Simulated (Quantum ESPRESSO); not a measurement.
# CaPd₂Ge₂ seen along its three axes

CaPd₂Ge₂ in the tetragonal space group I4/mmm, a = 4.348 Å and c = 10.182 Å. This is the relaxed structure, by PBE in Quantum ESPRESSO.

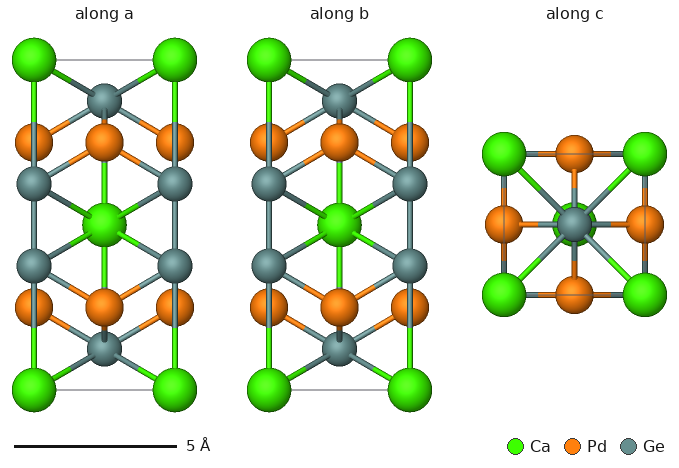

Down c the outline of the cell is a square, 4.35 Å on a side. The other two views show the cell's height c = 10.18 Å.

Atoms that lie behind one another merge in such a view: the 27 balls drawn show at 17 places down a, 17 places down b and 9 places down c.

The run (Quantum ESPRESSO's pw.x, cell relaxation, PBE, CaGe2Pd2, 5 atoms, k-mesh 8×8×8, cutoff 612.3 eV) took 5.3 min on 8 MPI ranks of Arm Neoverse V1, shared host.

[This study's Quantum ESPRESSO runs used version 7.5.]
